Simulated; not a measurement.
# Formation energy of In_Ba in BaO

In on a Ba site (In_Ba) in BaO (Fm3̄m), in a supercell of 54 atoms, by r²SCAN. Formation energies are given with chemical potentials of the pure elements. For Ba that is the Ba-rich limit. Other conditions shift all charge states alike, by an amount that depends on the compounds of In too. The solid line is the lowest formation energy, dotted lines continue each charge state, and the slope is the charge.

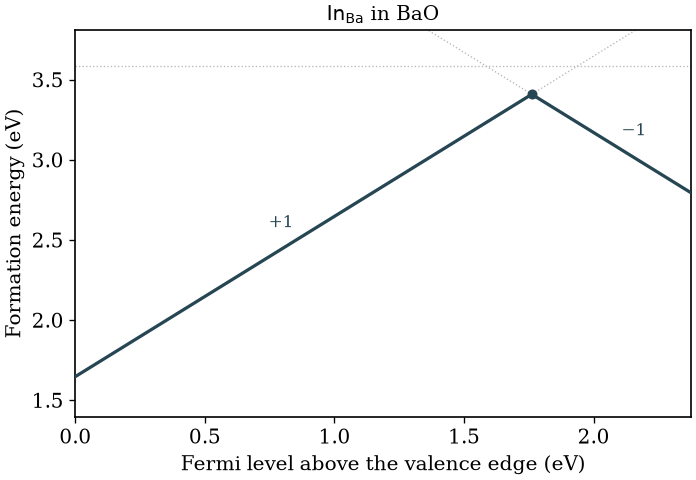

**Which charge state is the lowest with the Fermi level 0.5 eV above the valence edge, and what does the defect cost there?** +1, at 2.15 eV.

**Where is the level ε(+1/−1)?** 1.76 eV above the valence edge, which is 0.61 eV below the conduction edge.

**Does it act as a donor or an acceptor when the Fermi level is in the middle of the gap?** As a donor: it is positively charged.

Charge states from +1 to −1 were run. The corrections for finite cell size reach 0.16 eV. The gap is 2.38 eV in r²SCAN, as a rule still less than the measured one. In is taken from the pure element. If one of its compounds is more stable under these conditions, the defect costs more, by the same amount in every charge state.

Values given without a source come from calculations.

Wall times in the study that this comes from, which may hold more runs than are used here, all on 4 threads of Arm Neoverse V1, shared host:

| run | level | formula | atoms | charge | k-mesh | cutoff | runs | wall time |
| --- | --- | --- | --- | --- | --- | --- | --- | --- |
| relaxation of atoms | r2SCAN | Ba26InO27 | 54 | -1 | 1×1×1 | 500 eV | 1 | 3.9 min |
| relaxation of atoms | r2SCAN, spin-polarised | Ba26InO27 | 54 | 0 | 1×1×1 | 500 eV | 1 | 11 min |
| relaxation of atoms | r2SCAN | Ba26InO27 | 54 | +1 | 1×1×1 | 500 eV | 1 | 4.6 min |
| SCF and bands | r2SCAN | BaO | 2 | 0 | 3×3×3 | 500 eV | 1 | 1.7 s |
| SCF, from a saved state | r2SCAN | Ba26InO27 | 54 | -1 | 2×2×2 | 500 eV | 1 | 2.7 min |
| SCF, from a saved state | r2SCAN, spin-polarised | Ba26InO27 | 54 | 0 | 2×2×2 | 500 eV | 2 | 7.1 to 7.9 min each |
| SCF and fields at the nuclei, from a saved state | r2SCAN, spin-polarised | Ba26InO27 | 54 | 0 | 2×2×2 | 500 eV | 1 | 6 min |
| SCF, from a saved state | r2SCAN | Ba26InO27 | 54 | +1 | 2×2×2 | 500 eV | 1 | 2.7 min |
| SCF and bands | r2SCAN | BaO | 2 | 0 | 6×6×6 | 500 eV | 1 | 2 s |
| place-levels (post-processing) | r2SCAN | Ba26InO27 | 54 | 0 | – | – | 1 | 0.34 s |

Each time is that of one step. Some steps read the files of earlier runs, which need not all be listed here.
